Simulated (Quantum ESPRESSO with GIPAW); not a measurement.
# CaF₂: which site gives which ¹⁹F line

CaF₂ in the orthorhombic space group Pnma. GIPAW with PBEsol, as programmed for Quantum ESPRESSO, gave the shielding tensors, after the atoms had been relaxed in the given cell. No reference is used here: the axis counts from the most shielded site, F(2). The spectrum is drawn from the tensors for spinning at 40 kHz in 9.4 T, with lines 2.0 ppm wide; couplings between nuclei are left out.

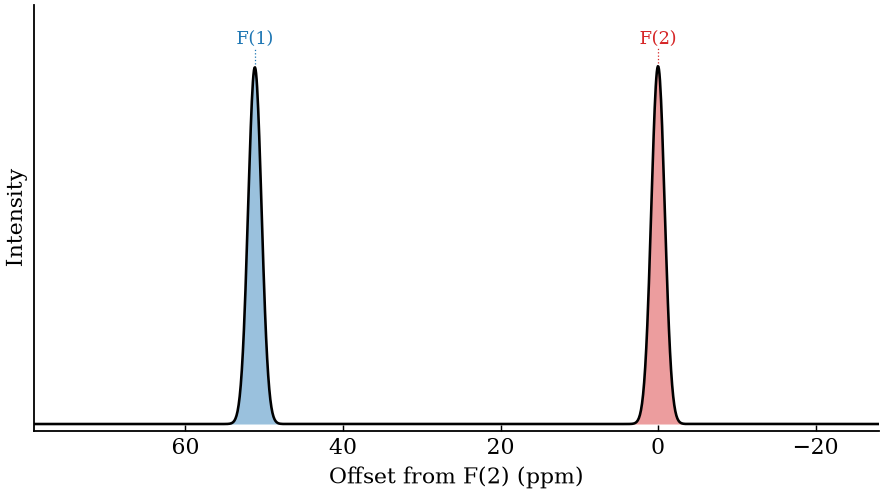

| site | neighbours | atoms in the computed cell | offset (ppm) |
| --- | --- | --- | --- |
| F(1) | four Ca at 2.29 to 2.34 Å | 4 | 51.2 |
| F(2) | five Ca at 2.33 to 2.77 Å | 4 | 0.0 |

Each line's area counts the atoms of its site, here 1 : 1 from left to right. The scale runs to the left, so the line farthest to the right belongs to the most shielded site, F(2). CaF₂ normally takes another structure (Fm3̄m).

Wall times in the study that this comes from, which may hold more runs than are used here (PBEsol, CaF2, 12 atoms, k-mesh 3×4×2, cutoff 55 Ry), all on 4 MPI ranks of Arm Neoverse V1, shared host:

| program | run | wall time |
| --- | --- | --- |
| Quantum ESPRESSO | SCF | 36 s |
| Quantum ESPRESSO's gipaw.x | NMR shieldings | 3.7 min |

Each time is that of one step. Some steps read the files of earlier runs, which need not all be listed here.

[This study's Quantum ESPRESSO runs used a patched development version (8.0dev).]
